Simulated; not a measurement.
# C5H4FN: a spread of methods and bases

How do the results and run time of C5H4FN respond when the settings are drawn wide?

Program: an electronic-structure code, Gaussian basis. Level of theory: the settings change from run to run. These are calculated values, not measurements.

### Step 1. The relaxed structure

The structure was relaxed beforehand with PBE0-D4 in a triple-zeta def2 set.

11 atoms, charge 0, spin multiplicity 1.

Atoms are counted from 1 here; the program's logs count them from 0.

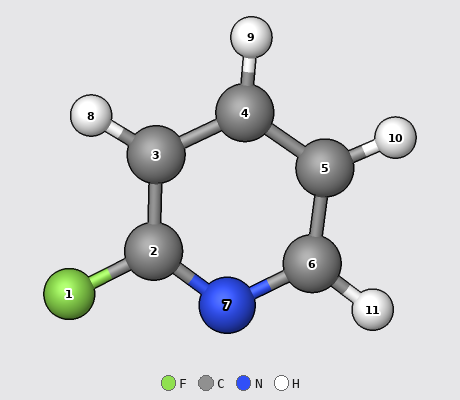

The structure; fluorine green, carbon grey, nitrogen blue, hydrogen white; atoms are numbered from 1 in the order of the file.

### Step 2. B2GP-PLYP/cc-pVDZ

Set apart from the defaults: charge +1, multiplicity 2, atoms shaken by 0.08 Å.

in.yaml

```yaml
crystal:
  periodic: [false, false, false]
  atoms:
    - {symbol: F, position_ang: [-0.316745, -2.646075, -0.038515]}
    - {symbol: C, position_ang: [-0.191060, -1.406461, -0.104254]}
    - {symbol: C, position_ang: [0.153438, -0.719573, 0.910380]}
    - {symbol: C, position_ang: [0.257525, 0.694367, 0.823088]}
    - {symbol: C, position_ang: [0.207827, 1.346475, -0.301934]}
    - {symbol: C, position_ang: [-0.159584, 0.351061, -1.364597]}
    - {symbol: N, position_ang: [-0.322554, -0.874414, -1.210710]}
    - {symbol: H, position_ang: [0.217293, -1.420297, 1.996666]}
    - {symbol: H, position_ang: [0.471650, 1.286237, 1.942770]}
    - {symbol: H, position_ang: [0.111956, 2.433949, -0.401649]}
    - {symbol: H, position_ang: [-0.275838, 0.924307, -2.388048]}
basis:
  gaussian: {orbitals: cc-pVDZ}
total_charge: 1
magnetization: {spin_polarized: true, initial_magnetization: 1}
hamiltonian: {xc: {name: B2GP-PLYP}}
```

Started as:

```sh
dft run in.yaml --threads 4 --pin off --events-out ev --progress --plain --max-ram 10444MiB
```

Log:

```text
Functional definition: B2GP-PLYP
  name "B2GP-PLYP"
  cite "Karton, Tarnopolsky, Lamère, Schatz & Martin, J. Phys. Chem. A 112, 12868 (2008) doi:10.1021/jp801805p"
  cite "Becke, Phys. Rev. A 38, 3098 (1988) doi:10.1103/PhysRevA.38.3098"
  cite "Lee, Yang & Parr, Phys. Rev. B 37, 785 (1988) doi:10.1103/PhysRevB.37.785"
  parameter a = 0.65
  parameter c = 0.36
  exchange = (1 - a)*b88_x + a*exact_x
  correlation = (1 - c)*lyp_c + c*(mp2_os + mp2_ss)
1096 factors; integrals over basis functions are off by at most 1.3e-3 eV
mean field evaluation 1: about -9415.8060 eV, gradient 3.5e1 eV
mean field evaluation 2: about -9416.1533 eV, gradient 3.4e1 eV
mean field evaluation 4: about -9422.0138 eV, gradient 5.9e0 eV
mean field evaluation 8: about -9422.3026 eV, gradient 9.7e-1 eV
mean field evaluation 16: about -9422.7367 eV, gradient 6.3e-1 eV
mean field evaluation 32: about -9422.7131 eV, gradient 1.6e0 eV
mean field -9422.74194009 eV, -346.2793793346 hartree, gradient 5.9e-6 eV, S^2 0.796907; 4 other end points of the search recorded, 0 dependent functions left out
7 core orbitals not correlated: weight in the atoms' cores, before any rotation towards them, 1.000 or more for the frozen orbitals, at most 0.000 for the correlated occupied ones
reference -9422.74204780 eV, -346.2793832928 hartree; 18, 17 occupied and 93, 94 virtual orbitals, 1096 factors
second order -29.45219895 eV of doubles, -0.00000000 eV of singles
Total energy: -9433.34483942 eV, -346.6690286980 hartree
```

Run time: 5.5 s. Hardware: 4 threads of Arm Neoverse V1, shared host; peak memory 0.33 GiB.

⟨S²⟩ 0.797.

### Step 3. HSE06/cc-pVDZ

Set apart from the defaults: finite nuclei, a point charge of 0.50 e beside it, D3(BJ) with three-body dispersion, high accuracy.

in.yaml

```yaml
crystal:
  periodic: [false, false, false]
  atoms:
    - {symbol: F, position_ang: [-0.284781, -2.720208, -0.087493]}
    - {symbol: C, position_ang: [-0.158451, -1.395579, -0.129990]}
    - {symbol: C, position_ang: [0.123369, -0.726588, 1.051881]}
    - {symbol: C, position_ang: [0.247614, 0.646793, 0.970985]}
    - {symbol: C, position_ang: [0.087627, 1.271404, -0.259544]}
    - {symbol: C, position_ang: [-0.191855, 0.483163, -1.360787]}
    - {symbol: N, position_ang: [-0.314736, -0.842506, -1.299824]}
    - {symbol: H, position_ang: [0.236386, -1.271943, 1.979320]}
    - {symbol: H, position_ang: [0.467370, 1.225670, 1.860580]}
    - {symbol: H, position_ang: [0.177525, 2.345165, -0.362150]}
    - {symbol: H, position_ang: [-0.324767, 0.927529, -2.342477]}
basis:
  gaussian: {orbitals: cc-pVDZ, nuclear_model: gaussian, point_charges: [{charge: 0.50, position_ang: [4.423, -0.484, 0.635]}]}
hamiltonian: {xc: {name: HSE06}, dispersion: d3bjatm}
accuracy: high
output: {forces: true}
```

The command is unchanged.

Log:

```text
Functional definition: HSE06
  name "HSE06"
  cite "Heyd, Scuseria & Ernzerhof, J. Chem. Phys. 118, 8207 (2003) doi:10.1063/1.1564060"
  cite "Krukau, Vydrov, Izmaylov & Scuseria, J. Chem. Phys. 125, 224106 (2006) doi:10.1063/1.2404663"
  cite "Heyd & Scuseria, J. Chem. Phys. 120, 7274 (2004) doi:10.1063/1.1668634"
  cite "Ernzerhof & Perdew, J. Chem. Phys. 109, 3313 (1998) doi:10.1063/1.476928"
  cite "Perdew, Burke & Ernzerhof, Phys. Rev. Lett. 77, 3865 (1996) doi:10.1103/PhysRevLett.77.3865"
  parent pbe
  parameter a = 0.25
  parameter omega = 0.11/bohr
  # The whole range is PBE's own exchange, as in plane waves. The composition of these papers is wPBEh.
  exchange = pbe_x - a*pbe_x_sr(omega) + a*exact_x_sr(omega)
  correlation = pbe_c
2804 factors; integrals over basis functions are off by at most 3.4e-9 eV
104 factors; integrals over basis functions are off by at most 1.1e-9 eV
mean field evaluation 1: about -9440.1960 eV, gradient 4.9e1 eV
mean field evaluation 2: about -9437.8288 eV, gradient 5.9e1 eV
mean field evaluation 4: about -9446.1360 eV, gradient 3.6e0 eV
mean field evaluation 8: about -9446.5090 eV, gradient 6.9e-1 eV
mean field evaluation 16: about -9446.5098 eV, gradient 6.8e-5 eV
mean field -9446.50984770 eV, -347.1528338285 hartree, gradient 6.8e-8 eV, S^2 0.000000; 0 other end points of the search recorded, 0 dependent functions left out
the calculation of the forces begins
reference -9446.50985066 eV, -347.1528339372 hartree; 25, 25 occupied and 93, 93 virtual orbitals, 2804 factors
Total energy: -9446.68274203 eV, -347.1591875780 hartree
Atom 0 at    -0.284781    -2.720208    -0.087493 Å, force     0.018892    -0.099904     0.004048 eV/Å
Atom 1 at    -0.158451    -1.395579    -0.129990 Å, force    -0.079566    -0.322684     0.103697 eV/Å
Atom 2 at     0.123369    -0.726588     1.051881 Å, force     0.081329    -0.068528     0.069828 eV/Å
Atom 3 at     0.247614     0.646793     0.970985 Å, force     0.054432     0.096871     0.078032 eV/Å
Atom 4 at     0.087627     1.271404    -0.259544 Å, force     0.055642     0.162249     0.019471 eV/Å
Atom 5 at    -0.191855     0.483163    -1.360787 Å, force    -0.014335    -0.052780    -0.044853 eV/Å
Atom 6 at    -0.314736    -0.842506    -1.299824 Å, force    -0.058612    -0.150532    -0.450883 eV/Å
Atom 7 at     0.236386    -1.271943     1.979320 Å, force    -0.016430    -0.165799     0.276652 eV/Å
Atom 8 at     0.467370     1.225670     1.860580 Å, force     0.027938     0.181145     0.264905 eV/Å
Atom 9 at     0.177525     2.345165    -0.362150 Å, force     0.002471     0.309234    -0.021631 eV/Å
Atom 10 at    -0.324767     0.927529    -2.342477 Å, force    -0.049913     0.122747    -0.279219 eV/Å
Dipole moment:     0.032578     0.519929     0.291465 e Å
```

It took 6 s on 4 threads of Arm Neoverse V1, shared host; peak memory 0.57 GiB.

Largest force 0.479 eV/Å, dipole 2.87 D.

### Step 4. r2SCANh/x2c-TZVPPall

Set apart from the defaults: unrestricted orbitals, atoms shaken by 0.08 Å, high accuracy.

in.yaml

```yaml
crystal:
  periodic: [false, false, false]
  atoms:
    - {symbol: F, position_ang: [-0.374781, -2.536227, -0.010920]}
    - {symbol: C, position_ang: [-0.262574, -1.385672, -0.152694]}
    - {symbol: C, position_ang: [0.148053, -0.601991, 1.086586]}
    - {symbol: C, position_ang: [0.172077, 0.761959, 0.755670]}
    - {symbol: C, position_ang: [-0.031252, 1.303370, -0.358510]}
    - {symbol: C, position_ang: [-0.164097, 0.497674, -1.533924]}
    - {symbol: N, position_ang: [-0.360197, -0.892980, -1.335648]}
    - {symbol: H, position_ang: [0.340789, -1.239356, 1.893674]}
    - {symbol: H, position_ang: [0.564401, 1.288472, 1.845256]}
    - {symbol: H, position_ang: [0.222680, 2.300619, -0.463221]}
    - {symbol: H, position_ang: [-0.373315, 0.950753, -2.204568]}
basis:
  gaussian: {orbitals: x2c-TZVPPall}
magnetization: {spin_polarized: true, initial_magnetization: 0}
hamiltonian: {xc: {name: r2SCANh}}
accuracy: high
output: {forces: true}
```

Launched as before.

Log:

```text
Functional definition: r2SCANh
  name "r2SCANh"
  cite "Bursch, Neugebauer, Ehlert & Grimme, J. Chem. Phys. 156, 134105 (2022) doi:10.1063/5.0086040"
  cite "Furness, Kaplan, Ning, Perdew & Sun, J. Phys. Chem. Lett. 11, 8208 (2020) doi:10.1021/acs.jpclett.0c02405"
  cite "Furness, Kaplan, Ning, Perdew & Sun, J. Phys. Chem. Lett. 11, 9248 (2020) doi:10.1021/acs.jpclett.0c03077"
  parent r2scan
  parameter a = 0.1
  parameter k0 = 0.174
  parameter k1 = 0.065
  parameter a1 = 4.9479
  exchange = (1 - a)*r2scan_x(k0 = k0, k1 = k1, a1 = a1) + a*exact_x
  correlation = r2scan_c
4829 factors; integrals over basis functions are off by at most 3.9e-8 eV
mean field evaluation 1: about -9445.0747 eV, gradient 4.7e1 eV
mean field evaluation 2: about -9436.8369 eV, gradient 6.1e1 eV
mean field evaluation 4: about -9455.0944 eV, gradient 5.2e0 eV
mean field evaluation 8: about -9455.3624 eV, gradient 9.1e-1 eV
mean field evaluation 16: about -9455.3664 eV, gradient 2.9e-4 eV
mean field evaluation 32: about -9454.2806 eV, gradient 5.0e0 eV
mean field -9455.36644941 eV, -347.4783079382 hartree, gradient 4.3e-8 eV, S^2 0.000000; 1 other end points of the search recorded, 0 dependent functions left out
the calculation of the forces begins
reference -9455.36645177 eV, -347.4783080250 hartree; 25, 25 occupied and 248, 248 virtual orbitals, 4829 factors
Total energy: -9455.36645177 eV, -347.4783080250 hartree
Relativity: scalar
Atom 0 at    -0.374781    -2.536227    -0.010920 Å, force    -1.457154   -11.422506     1.007886 eV/Å
Atom 1 at    -0.262574    -1.385672    -0.152694 Å, force     2.987261    11.845629     2.510618 eV/Å
Atom 2 at     0.148053    -0.601991     1.086586 Å, force    -2.202060    -0.363099    -6.583349 eV/Å
Atom 3 at     0.172077     0.761959     0.755670 Å, force     3.220207    -3.822128    13.306390 eV/Å
Atom 4 at    -0.031252     1.303370    -0.358510 Å, force    -0.128432     0.785854    -7.953828 eV/Å
Atom 5 at    -0.164097     0.497674    -1.533924 Å, force     2.695791   -10.992872    18.929499 eV/Å
Atom 6 at    -0.360197    -0.892980    -1.335648 Å, force     0.065518     3.393835    -2.817687 eV/Å
Atom 7 at     0.340789    -1.239356     1.893674 Å, force     0.349830     0.169271     1.606928 eV/Å
Atom 8 at     0.564401     1.288472     1.845256 Å, force    -1.263338    -0.301476    -3.487995 eV/Å
Atom 9 at     0.222680     2.300619    -0.463221 Å, force    -0.148328     2.057107    -0.462707 eV/Å
Atom 10 at    -0.373315     0.950753    -2.204568 Å, force    -4.119295     8.650383   -16.055756 eV/Å
Dipole moment:     0.114556     0.269793     0.280716 e Å
```

It took 50 s on 4 threads of Arm Neoverse V1, shared host; peak memory 2.8 GiB.

Largest force 22.055 eV/Å, dipole 1.95 D, ⟨S²⟩ 0.000.

### Step 5. SPW92/cc-pVDZ

Set apart from the defaults: atoms shaken by 0.15 Å, finite nuclei.

in.yaml

```yaml
crystal:
  periodic: [false, false, false]
  atoms:
    - {symbol: F, position_ang: [-0.069543, -2.633636, 0.032623]}
    - {symbol: C, position_ang: [-0.238620, -1.589902, -0.004004]}
    - {symbol: C, position_ang: [0.352430, -0.723550, 0.981162]}
    - {symbol: C, position_ang: [0.361202, 0.506140, 0.620572]}
    - {symbol: C, position_ang: [0.009914, 1.338018, 0.023986]}
    - {symbol: C, position_ang: [0.009671, 0.387648, -1.226374]}
    - {symbol: N, position_ang: [0.060292, -0.920469, -1.069103]}
    - {symbol: H, position_ang: [-0.057676, -1.192757, 2.136981]}
    - {symbol: H, position_ang: [0.483289, 1.235572, 1.980451]}
    - {symbol: H, position_ang: [0.055471, 2.358105, -0.417071]}
    - {symbol: H, position_ang: [-0.557031, 0.779842, -2.281575]}
basis:
  gaussian: {orbitals: cc-pVDZ, nuclear_model: gaussian}
hamiltonian: {xc: {name: SPW92}}
output: {forces: true}
```

Launched as before.

Log:

```text
Functional definition: SPW92
  name "SPW92"
  cite "Dirac, Proc. Camb. Phil. Soc. 26, 376 (1930) doi:10.1017/S0305004100016108"
  cite "Slater, Phys. Rev. 81, 385 (1951) doi:10.1103/PhysRev.81.385"
  cite "Perdew & Wang, Phys. Rev. B 45, 13244 (1992) doi:10.1103/PhysRevB.45.13244"
  exchange = slater_x
  correlation = pw_c
1466 factors; their error is unknown
mean field evaluation 1: about -9345.7580 eV, gradient 8.6e1 eV
mean field evaluation 2: about -9283.3985 eV, gradient 1.7e2 eV
mean field evaluation 4: about -9363.7291 eV, gradient 2.4e1 eV
mean field evaluation 8: about -9365.2733 eV, gradient 3.1e-1 eV
mean field evaluation 16: about -9365.2173 eV, gradient 2.9e-3 eV
mean field -9365.21729593 eV, -344.1653876531 hartree, gradient 2.9e-5 eV, S^2 0.000000; 0 other end points of the search recorded, 0 dependent functions left out
the calculation of the forces begins
reference -9365.21732405 eV, -344.1653886865 hartree; 25, 25 occupied and 93, 93 virtual orbitals, 1466 factors
Total energy: -9365.21732405 eV, -344.1653886865 hartree
Atom 0 at    -0.069543    -2.633636     0.032623 Å, force     1.820136   -28.546754     0.474201 eV/Å
Atom 1 at    -0.238620    -1.589902    -0.004004 Å, force     2.724240    27.079121     1.601053 eV/Å
Atom 2 at     0.352430    -0.723550     0.981162 Å, force    -4.426864    -7.864209     6.209800 eV/Å
Atom 3 at     0.361202     0.506140     0.620572 Å, force     9.887845   -13.413855    26.028113 eV/Å
Atom 4 at     0.009914     1.338018     0.023986 Å, force    -8.399955    20.380622   -24.383064 eV/Å
Atom 5 at     0.009671     0.387648    -1.226374 Å, force    -3.763693     0.908241    -2.541090 eV/Å
Atom 6 at     0.060292    -0.920469    -1.069103 Å, force    -2.072935     1.688239    -6.835893 eV/Å
Atom 7 at    -0.057676    -1.192757     2.136981 Å, force     1.910450     1.748185    -2.342870 eV/Å
Atom 8 at     0.483289     1.235572     1.980451 Å, force     0.420126    -1.276869    -1.537537 eV/Å
Atom 9 at     0.055471     2.358105    -0.417071 Å, force    -0.064797     0.032517     1.459199 eV/Å
Atom 10 at    -0.557031     0.779842    -2.281575 Å, force     1.965447    -0.735238     1.868090 eV/Å
Dipole moment:    -0.237891    -0.042749    -0.106043 e Å
```

Run time: 0.95 s. Hardware: 4 threads of Arm Neoverse V1, shared host.

Largest force 32.870 eV/Å, dipole 1.27 D.

### Step 6. revPBE/def2-TZVP

Options: charge +1, multiplicity 2, D3(BJ) with three-body dispersion, the search for lower states set to full.

in.yaml

```yaml
crystal:
  periodic: [false, false, false]
  atoms:
    - {symbol: F, position_ang: [-0.284781, -2.720208, -0.087493]}
    - {symbol: C, position_ang: [-0.158451, -1.395579, -0.129990]}
    - {symbol: C, position_ang: [0.123369, -0.726588, 1.051881]}
    - {symbol: C, position_ang: [0.247614, 0.646793, 0.970985]}
    - {symbol: C, position_ang: [0.087627, 1.271404, -0.259544]}
    - {symbol: C, position_ang: [-0.191855, 0.483163, -1.360787]}
    - {symbol: N, position_ang: [-0.314736, -0.842506, -1.299824]}
    - {symbol: H, position_ang: [0.236386, -1.271943, 1.979320]}
    - {symbol: H, position_ang: [0.467370, 1.225670, 1.860580]}
    - {symbol: H, position_ang: [0.177525, 2.345165, -0.362150]}
    - {symbol: H, position_ang: [-0.324767, 0.927529, -2.342477]}
basis:
  gaussian: {orbitals: def2-TZVP}
total_charge: 1
magnetization: {spin_polarized: true, initial_magnetization: 1}
hamiltonian: {xc: {name: revPBE}, dispersion: d3bjatm}
scf: {lower_state_search: full}
output: {forces: true}
```

The command is unchanged.

Log:

```text
Functional definition: revPBE
  name "revPBE"
  cite "Zhang & Yang, Phys. Rev. Lett. 80, 890 (1998) doi:10.1103/PhysRevLett.80.890"
  cite "Perdew, Burke & Ernzerhof, Phys. Rev. Lett. 77, 3865 (1996) doi:10.1103/PhysRevLett.77.3865"
  parameter kappa = 1.245
  parameter beta = 0.06672455060314922
  exchange = pbe_x(kappa = kappa, mu = beta*pi^2/3)
  correlation = pbe_c(beta = beta)
1387 factors; their error is unknown
mean field evaluation 1: about -9434.0729 eV, gradient 5.7e1 eV
mean field evaluation 2: about -9411.5694 eV, gradient 8.5e1 eV
mean field evaluation 4: about -9447.9472 eV, gradient 7.9e0 eV
mean field evaluation 8: about -9448.1819 eV, gradient 3.8e0 eV
mean field evaluation 16: about -9448.0888 eV, gradient 5.3e0 eV
mean field evaluation 32: about -9448.1949 eV, gradient 1.4e-5 eV
mean field evaluation 64: about -9421.5618 eV, gradient 6.4e1 eV
mean field -9448.19491839 eV, -347.2147590343 hartree, gradient 5.1e-6 eV, S^2 0.756466; 8 other end points of the search recorded, 0 dependent functions left out
the calculation of the forces begins
reference -9448.19496353 eV, -347.2147606932 hartree; 25, 24 occupied and 216, 217 virtual orbitals, 1387 factors
Total energy: -9448.90945062 eV, -347.2410176093 hartree
Atom 0 at    -0.284781    -2.720208    -0.087493 Å, force    -0.138453     0.678833     0.107000 eV/Å
Atom 1 at    -0.158451    -1.395579    -0.129990 Å, force     0.007022    -2.451645    -0.981273 eV/Å
Atom 2 at     0.123369    -0.726588     1.051881 Å, force     0.721885     0.814217     1.614269 eV/Å
Atom 3 at     0.247614     0.646793     0.970985 Å, force     0.270839     0.225756     0.812460 eV/Å
Atom 4 at     0.087627     1.271404    -0.259544 Å, force     0.001463     1.153790     1.558138 eV/Å
Atom 5 at    -0.191855     0.483163    -1.360787 Å, force    -1.015383    -1.455329    -2.021113 eV/Å
Atom 6 at    -0.314736    -0.842506    -1.299824 Å, force    -0.157851     0.667801    -1.196363 eV/Å
Atom 7 at     0.236386    -1.271943     1.979320 Å, force    -0.162745    -0.151518     0.328973 eV/Å
Atom 8 at     0.467370     1.225670     1.860580 Å, force     0.037908     0.133092     0.203182 eV/Å
Atom 9 at     0.177525     2.345165    -0.362150 Å, force     0.178249     0.296017    -0.070266 eV/Å
Atom 10 at    -0.324767     0.927529    -2.342477 Å, force     0.257067     0.088987    -0.355005 eV/Å
Dipole moment:     0.135405     0.823488     0.338341 e Å
```

It took 18 s on 4 threads of Arm Neoverse V1, shared host; peak memory 0.81 GiB.

Largest force 2.690 eV/Å, ⟨S²⟩ 0.756.

### Step 7. LC-wPBE/pcseg-2

This run has atoms shaken by 0.03 Å, high accuracy.

in.yaml

```yaml
crystal:
  periodic: [false, false, false]
  atoms:
    - {symbol: F, position_ang: [-0.288032, -2.742986, -0.072196]}
    - {symbol: C, position_ang: [-0.146806, -1.361661, -0.193961]}
    - {symbol: C, position_ang: [0.123188, -0.728260, 1.087710]}
    - {symbol: C, position_ang: [0.249972, 0.680017, 0.949116]}
    - {symbol: C, position_ang: [0.146095, 1.290590, -0.263529]}
    - {symbol: C, position_ang: [-0.227032, 0.508323, -1.378337]}
    - {symbol: N, position_ang: [-0.321725, -0.860529, -1.277664]}
    - {symbol: H, position_ang: [0.207252, -1.198225, 1.992998]}
    - {symbol: H, position_ang: [0.426270, 1.209720, 1.828652]}
    - {symbol: H, position_ang: [0.168762, 2.364110, -0.382493]}
    - {symbol: H, position_ang: [-0.348107, 0.931787, -2.334290]}
basis:
  gaussian: {orbitals: pcseg-2}
hamiltonian: {xc: {name: LC-wPBE}}
accuracy: high
output: {forces: true}
```

Launched as before.

Log:

```text
Functional definition: LC-wPBE
  name "LC-wPBE"
  cite "Vydrov & Scuseria, J. Chem. Phys. 125, 234109 (2006) doi:10.1063/1.2409292"
  cite "Heyd & Scuseria, J. Chem. Phys. 120, 7274 (2004) doi:10.1063/1.1668634"
  cite "Ernzerhof & Perdew, J. Chem. Phys. 109, 3313 (1998) doi:10.1063/1.476928"
  cite "Perdew, Burke & Ernzerhof, Phys. Rev. Lett. 77, 3865 (1996) doi:10.1103/PhysRevLett.77.3865"
  parent pbe
  parameter omega = 0.4/bohr
  exchange = pbe_x_sr(omega) + exact_x_lr(omega)
  correlation = pbe_c
4876 factors; integrals over basis functions are off by at most 1.1e-8 eV
758 factors; integrals over basis functions are off by at most 2.5e-9 eV
mean field evaluation 1: about -9448.7531 eV, gradient 4.8e1 eV
mean field evaluation 2: about -9451.1696 eV, gradient 3.5e1 eV
mean field evaluation 4: about -9453.2677 eV, gradient 2.2e0 eV
mean field evaluation 8: about -9453.2831 eV, gradient 1.6e-1 eV
mean field evaluation 16: about -9453.2832 eV, gradient 4.6e-4 eV
mean field -9453.28322353 eV, -347.4017507991 hartree, gradient 6.4e-8 eV, S^2 0.000000; 0 other end points of the search recorded, 0 dependent functions left out
the calculation of the forces begins
reference -9453.28322353 eV, -347.4017507991 hartree; 25, 25 occupied and 241, 241 virtual orbitals, 4876 factors
Total energy: -9453.28322353 eV, -347.4017507991 hartree
Atom 0 at    -0.288032    -2.742986    -0.072196 Å, force     0.192524     1.201966    -0.449129 eV/Å
Atom 1 at    -0.146806    -1.361661    -0.193961 Å, force     0.726971    -3.426223     7.685805 eV/Å
Atom 2 at     0.123188    -0.728260     1.087710 Å, force    -0.340352     3.267600    -5.040610 eV/Å
Atom 3 at     0.249972     0.680017     0.949116 Å, force    -0.064528    -3.748027     0.790747 eV/Å
Atom 4 at     0.146095     1.290590    -0.263529 Å, force    -1.523850    -0.551256    -2.921351 eV/Å
Atom 5 at    -0.227032     0.508323    -1.378337 Å, force     1.300440    -0.882255     2.659095 eV/Å
Atom 6 at    -0.321725    -0.860529    -1.277664 Å, force    -0.724655     3.943957    -4.957223 eV/Å
Atom 7 at     0.207252    -1.198225     1.992998 Å, force     0.143435    -1.342055     1.910844 eV/Å
Atom 8 at     0.426270     1.209720     1.828652 Å, force     0.346548     1.097690     1.282091 eV/Å
Atom 9 at     0.168762     2.364110    -0.382493 Å, force     0.235525     0.049536     0.079208 eV/Å
Atom 10 at    -0.348107     0.931787    -2.334290 Å, force    -0.292059     0.389066    -1.039478 eV/Å
Dipole moment:     0.114324     0.710021     0.310334 e Å
```

Run time: 24 s. Hardware: 4 threads of Arm Neoverse V1, shared host; peak memory 2.3 GiB.

Largest force 8.446 eV/Å, dipole 3.76 D.

[end of part 1 of 2]
